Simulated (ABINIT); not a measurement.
# Atoms in KBr

KBr in the cubic space group Fm3̄m; a = 6.548 Å. The picture shows the structure after relaxing cell and atoms with PBEsol in ABINIT.

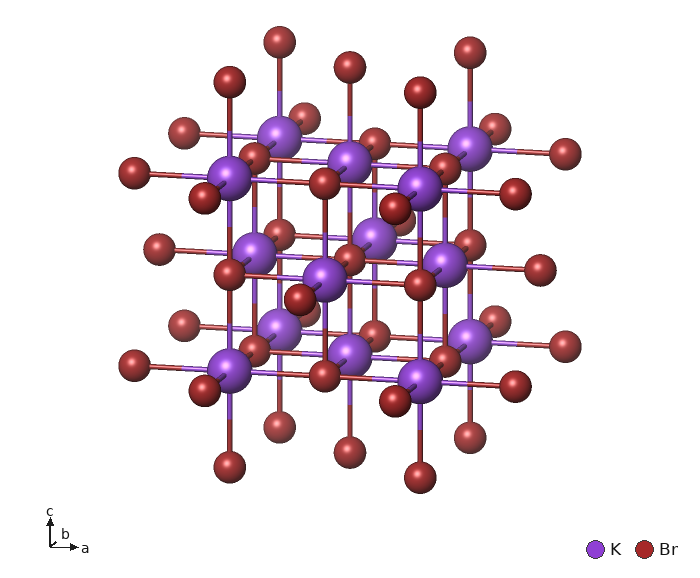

Atoms beyond the cell are drawn where they complete the neighbours of those inside.

Around each K lie six Br, at the corners of a regular octahedron, 3.27 Å away. The KBr₆ octahedra share edges and corners with one another. Each Br is bound to six K. The bonds link all atoms into one three-dimensional net.

With 4 formula units in a cell of 280.7 Å³ the density is 2.82 g/cm³.

Measured cost: 14 s on 8 MPI ranks of Arm Neoverse V1, shared host (ABINIT, relax cell and atoms, PBEsol, KBr, 2 atoms, k-mesh 4×4×4, cutoff 1006.8 eV).
